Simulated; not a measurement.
# The vacancy V_O (site 2) in K2MoO4 (C2/m) at charge +1, part 2 of 2

Wanted: the geometry of V_O (site 2) at charge +1 in K2MoO4 (C2/m), and the states that it brings. We take a cell of 56 host atoms with 1 O taken out.

Plane-wave PAW DFT, PBEsol; relaxation and single points of a defect supercell at fixed charge in a uniform background.

So far: The structure; Geometry, PBEsol.

### Step 3. Levels and charges at this geometry

Level of this step: plane-wave PAW DFT, PBEsol; single point of a charged defect supercell on the structure relaxed with PBEsol.

Defect states can disperse in a cell of this size, so the energy is taken again at a 2×2×2 shifted mesh, on the relaxed structure. This run also reports how far each state near the gap is spread, and the spin density at the nuclei.

The sampling is now a 2×2×2 shifted mesh.

File qp1_M1.point/input.yaml:

```yaml
crystal:
  checkpoint: "../qp1_M1.relax.run"
  host: checkpoint
total_charge: 1
basis:
  ecutwfc: 420
  xc_grid: 2
hamiltonian:
  xc: pbesol
kpoints:
  mp_grid: { grid: [2, 2, 2], shift: [0.5, 0.5, 0.5] }
magnetization:
  spin_polarized: true
  initial_magnetization: 1
  spin_locking: { lock_magnetization: hard }
scf:
  occupations: { method: fermi_dirac, width: 0.01 }
  max_iter: 60
output:
  forces: true
  eigenvalues: true
  charged_corrections:
    epsilon: [2.71, 2.75, 2.72]
    static_epsilon: [[6.43, 0.0, -0.24], [0.0, 13.84, 0.0], [-0.24, 0.0, 5.46]]
    defect_position: [0.636566, 0.724673, 0.363434]
  eigenstates: { localisation: true }
  populations: true
  efg: {}
checkpoint:
  read: "../qp1_M1.relax.run"
  write: "../qp1_M1.point.run"
  compress: false
  write_wavefunctions: false
  write_every: 100000
```

On the command line:

```sh
dft run input.yaml --threads 4 --pin off --max-ram 7536MiB --backend cpu --events-out ev --progress --plain --runs-dir out
```

Numbers of over 12 decimals in the logs are rounded to 6 here.

Log:

```text
[...]
crystal.checkpoint: the structure is that of <dir>, a `relax` run, at its step 6: its result, under pbesol at a charge of 1 e; 55 atoms read, 0 with a starting moment; crystal.structure_sha256 for this input is
Mo: output.efg is read without spin–orbit coupling, which moves field gradients at and beside such atoms by some per cent and up to a factor of two; PAW files take it under magnetization.noncollinear and magnetization.spin_orbit
[...]
Crystal: 55 atoms, lattice volume = 1005.578 Å³
Basis set: ecut = 420 eV, 19613 PW (Γ), exchange–correlation on 144×160×192 points (8 copies of the dense FFT grid, shifted against one another)
Bands: 276, of which v1, the nominal top of the filled ones, is band 221 counted from 1 (220 counted from 0)
Symmetry: 1 space group operations
[...]
k-points: 4 of 8 (time reversal used)
[...]
Stability of the state it starts from, as read at its close in the collinear treatment: not read negative (Ritz values of 1 − χ₀K, real part plus size of imaginary part, from 1.0 to 1.1, by its mixing steps under no symmetry); [...]
Starting moments: Σ|m| = 1 μB on 55 of 55 sites; this step starts from the density that it was given
[...]
iter 1 solved again at ethr=1.90e-7 eV; its pass at ethr=3.10e-3 eV (dr2=8.37e-4 eV) is discarded
[...]
SCF iter   7: F=-80863.706261 eV  HF=-80863.706261 eV  |F-HF|=1.51e-9  |Δ(HF+E_count)|=   1.19e-8  Δρ=3.53e-7 (↑3.53e-7 ↓3.53e-7)  dr2=5.12e-9  dr2_m=1.51e-10  M=1.000 μB ∫|m|=1.104 μB  ethr=4.86e-12  ⟨swp⟩=3.0  Hψ=4375  notcnv=0
SCF 1 converged in 7 iterations: F = -80863.706261 eV  dr2 = 5.12e-9
[...]
SCF converged after 7 iterations
[...]
Magnetization: 1.0000 μB (221.0000 up, 220.0000 down)
Absolute magnetization: 1.1064 μB (∫|ρ↑−ρ↓|, with the PAW one-centre terms)
[...]
Per-site moments (μB) at R_I (Å): [(5.320752260745619e-5, 1.096423), (9.343313666641883e-6, 1.092356), (0.000259908, 1.114996), [... 52 left out ...]
Free energy (F): -80863.706261 eV
[...]
Internal energy: -80863.706261 eV  (E = F + TS)
E sigma→0 (E₀):  -80863.706261 eV
Fermi energy:    5.115156 (↑ 5.519604, ↓ 4.609081) eV
[...]
--- Forces (eV/Å), atoms counted from 1 ---
  atom   1  K     -0.00560649    -0.00124881     0.00164571
  atom   2  K     -0.00326440    -0.00319610     0.00548537
  [... 2 atoms left out ...]
  atom   5  K      0.00430070    -0.00058896    -0.00178430
  [... 2 atoms left out ...]
  atom   8  K      0.00341309     0.00201048    -0.00414589
  [... 2 atoms left out ...]
  atom  11  K      0.00190393    -0.00194394    -0.00174823
  [... 3 atoms left out ...]
  atom  15  K     -0.00353244     0.00150747    -0.00328214
  [... 7 atoms left out ...]
  atom  23  Mo     0.00086331    -0.00417655     0.01079931
  [... 5 atoms left out ...]
  atom  29  O     -0.00445568     0.00096999    -0.00748791
  [... 6 atoms left out ...]
  atom  36  O     -0.00280922    -0.00090728    -0.00372439
  [... 11 atoms left out ...]
  atom  48  O      0.00004010     0.00405619    -0.00175940
  [... 2 atoms left out ...]
  atom  51  O     -0.00129880    -0.00476318    -0.00413170
  [... 2 atoms left out ...]
  atom  54  O     -0.00477969     0.00202128     0.00596085
  [... 1 atom left out ...]
  max |Σ_I F_I| component: 8.45e-6 eV/Å
--- PAW observables at the nuclei: V_zz in 10²¹ V/m², potentials from the cell's mean, atoms counted from 1 ---
  [... 8 lines on atoms farther from the defect left out ...]
  atom   5  K  V_zz =    -2.082628   η = 0.6378   by run symmetry: allowed
            electrostatic potential = -2065.211115 V   contact ρ = 34665.188292 e/Å³   contact ρ_s (e/Å³): all electrons +0.048572, valence +0.048936
  [... 4 lines on atoms farther from the defect left out ...]
  atom   8  K  V_zz =    -2.086210   η = 0.6397   by run symmetry: allowed
[...]
atom  11  K  V_zz =    -2.072277   η = 0.5051   by run symmetry: allowed
[...]
atom  15  K  V_zz =    -1.629160   η = 0.9737   by run symmetry: allowed
[...]
atom  23  Mo V_zz =   +16.553266   η = 0.1037   by run symmetry: allowed
[...]
atom  29  O  V_zz =    +5.343413   η = 0.3318   by run symmetry: allowed
[...]
atom  36  O  V_zz =    +5.324221   η = 0.3329   by run symmetry: allowed
[...]
atom  48  O  V_zz =    -0.969124   η = 0.9240   by run symmetry: allowed
[...]
atom  51  O  V_zz =    -0.986591   η = 0.8898   by run symmetry: allowed
[...]
atom  54  O  V_zz =    +5.217668   η = 0.3673   by run symmetry: allowed
[...]
--- Charged-cell corrections in eV (Makov–Payne, q = +1.000 e, ε = [2.710, 2.750, 2.720] of the electrons, [[6.430, 0.000, -0.240], [0.000, 13.840, 0.000], [-0.240, 0.000, 5.460]] with the ions) ---
[...]
F Makov-Payne    = n/a  (the rows are of the electrons' constant alone; dft place-levels tells what screens the charge)
[...]
--- Band table (eV; the first three rows and the last of 8) ---
[...]
[... further k-points left out ...]
--- Löwdin populations: 55 sites ---
  site symbol       q [e]    m [muB]
     0      K      8.1845     0.0002
     1      K      8.1835     0.0002
  [... 2 atoms left out ...]
     4      K      8.1964     0.0109
  [... 2 atoms left out ...]
     7      K      8.1969     0.0113
  [... 2 atoms left out ...]
    10      K      8.1806     0.0104
  [... 3 atoms left out ...]
    14      K      8.2021     0.0258
  [... 7 atoms left out ...]
    22     Mo     12.7090     0.8360
  [... 5 atoms left out ...]
    28      O      6.5769     0.0086
  [... 6 atoms left out ...]
    35      O      6.5773     0.0097
  [... 11 atoms left out ...]
    47      O      6.7254     0.0072
  [... 2 atoms left out ...]
    50      O      6.7256     0.0079
  [... 2 atoms left out ...]
    53      O      6.5930     0.0082
  [... 1 atom left out ...]
  spilling = 0.005890 (of n_electrons = 441.000000)
```

Wall time 3 min (4 threads of Arm Neoverse V1, shared host); peak memory 5.4 GiB; 12 min of CPU time.

Under PBEsol at a 2×2×2 shifted mesh the largest force component on this structure is 0.02 eV/Å.

States next to the filling edge at the first k-point, on the run's own zero (eigenstates.tsv). The participation number counts the atoms that a state is spread over, of 55; bands count from 0.

| spin | band | energy (eV) | occupation | participation | largest share on | share |
| --- | --- | --- | --- | --- | --- | --- |
| down | 214 | 3.264 | 1.00 | 15.5 | O50 | 0.11 |
| down | 215 | 3.285 | 1.00 | 15.8 | O25 | 0.13 |
| down | 216 | 3.316 | 1.00 | 20.5 | O35 | 0.12 |
| down | 217 | 3.348 | 1.00 | 20.6 | O55 | 0.08 |
| down | 218 | 3.384 | 1.00 | 12.6 | O31 | 0.16 |
| down | 219 | 3.405 | 1.00 | 14.9 | O50 | 0.13 |
| down | 220 | 5.762 | 0.00 | 2.2 | Mo23 | 0.66 |
| down | 221 | 6.915 | 0.00 | 2.5 | Mo23 | 0.59 |
| down | 222 | 6.996 | 0.00 | 2.5 | Mo23 | 0.59 |
| down | 223 | 7.980 | 0.00 | 15.7 | Mo22 | 0.18 |
| down | 224 | 8.071 | 0.00 | 10.7 | Mo22 | 0.23 |
| up | 215 | 3.282 | 1.00 | 16.1 | O25 | 0.12 |
| up | 216 | 3.314 | 1.00 | 20.2 | O35 | 0.12 |
| up | 217 | 3.347 | 1.00 | 20.5 | O55 | 0.08 |
| up | 218 | 3.382 | 1.00 | 12.5 | O31 | 0.17 |
| up | 219 | 3.404 | 1.00 | 14.6 | O50 | 0.13 |
| up | 220 | 4.477 | 1.00 | 2.4 | Mo23 | 0.63 |
| up | 221 | 6.566 | 0.00 | 2.6 | Mo23 | 0.57 |
| up | 222 | 6.660 | 0.00 | 2.7 | Mo23 | 0.56 |
| up | 223 | 7.974 | 0.00 | 17.1 | Mo22 | 0.17 |
| up | 224 | 8.053 | 0.00 | 13.4 | Mo22 | 0.17 |
| up | 225 | 8.101 | 0.00 | 8.5 | Mo22 | 0.30 |

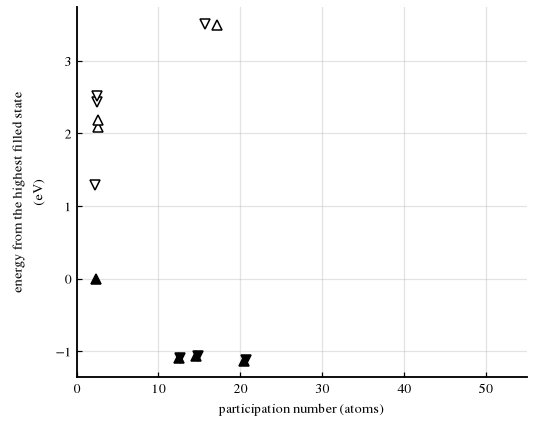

States next to the filling edge at the first k-point: energy against spread. Filled marks are occupied, open marks empty; triangles up and down are the spins.

Under PBEsol at the first k-point of a 2×2×2 shifted mesh, the highest filled state is spin up, spread over 2 of 55 atoms, and the lowest empty one, 1.29 eV above it, is spin down, spread over 2 of 55 atoms.

Löwdin populations of the atoms near the centre, and their excess over far atoms of the same element, which can also hold differences between inequivalent host sites (the log counts sites from 0):

```csv
atom,distance from the centre (Å),electrons,excess
Mo23,1.84,12.709,0.256
O29,2.74,6.577,-0.128
K15,2.75,8.202,0.018
O36,2.77,6.577,-0.127
K11,2.87,8.181,-0.003
O54,3.09,6.593,-0.111
O51,3.14,6.726,0.021
O48,3.16,6.725,0.021
```

The largest moments in the atoms' spheres: Mo23 0.23, O51 0.01, O48 0.01, O54 -0.01, O29 -0.01, O36 -0.01 μB.

Isotropic hyperfine couplings from the contact spin densities (Fermi contact term with core polarisation, no dipolar part), the largest:

```csv
atom,isotope,distance from the centre (Å),contact spin density (e/Å³),A (MHz)
Mo23,95Mo,1.84,17.4,-753.4
O51,17O,3.14,0.0666,-6.0
O48,17O,3.16,0.0593,-5.3
O54,17O,3.09,0.0390,-3.5
O29,17O,2.74,0.0389,-3.5
O36,17O,2.77,0.0389,-3.5
K15,39K,2.75,0.111,3.4
O40,17O,3.46,0.0193,-1.7
K8,39K,3.39,0.0509,1.6
K5,39K,3.39,0.0486,1.5
```

From the caveats of place-levels on the PBEsol run of this state at a 2×2×2 shifted mesh, each cut to its opening words:

- charge +1 (1 μB): its displacements don't fall off away from the defect: farther atoms stand 0.07 Å off the host's places

### Step 4. What came out

```yaml
charge: +1
total_moment: 1.00 μB, locked in the input
energy_gained_in_the_first_finished_relaxation_of_this_state_as_set_up: 2.08 eV, from the randomly displaced start
largest_displacement_from_the_ideal_sites: 0.36 Å
atoms_nearest_to_the_centre: Mo 1.84, O 2.74, K 2.75, O 2.77, K 2.87, O 3.09, O 3.14 Å
highest_filled_state_at_the_first_k_point: spin up, spread over 2 of 55 atoms
lowest_empty_state_at_the_first_k_point: 1.29 eV above it, spin down, spread over 2 of 55 atoms
largest_contact_hyperfine_coupling: -753 MHz (95Mo, Mo23)
```

In words: At charge +1 the cell relaxes by 2.08 eV from its start (a figure that depends in part on that start) in its first finished relaxation; after the last one (PBEsol) atoms stand up to 0.36 Å from the ideal sites; at the first k-point the highest filled state is spread over 2 of 55 atoms and the lowest empty one lies 1.29 eV above it. place-levels (PBEsol) holds charge +1 at 1 μB, and puts (+2/+1) at 2.99 eV (no change of the lowest state) and (+1/0) at 2.09 eV (no change of the lowest state) above the valence top, with a gap of 4.33 eV. The energy fell by 2.080 eV from the randomly displaced start; against the sites as typed, O51 ends farthest off, by 0.36 Å, once the mean shift is taken out. Against a neutral run at the same places, place-levels reads the difference in charge as narrow (0.61 Å where it is widest against the cell, wide from 1.32 Å); the carrier so read can be that of either run. Keep in mind: PBEsol makes the gap too small and tends to spread out bound carriers.

[Logs are printed without paths, hosts, clocks, repeated set-up lines and the standing remarks that a program may print on its own settings, such as how far it seeks lower states.]

[Hosts, paths, dates, database ids (printed as entryN), source tags and the programs' standing remarks are cut or masked in the printed files.]

[A defect's name tells the site on which it was built; relaxed atoms can leave that site.]

[For some hosts the program warned that the k-mesh of the response run may be too coarse for force constants and the static dielectric constant; such warnings are not shown here.]
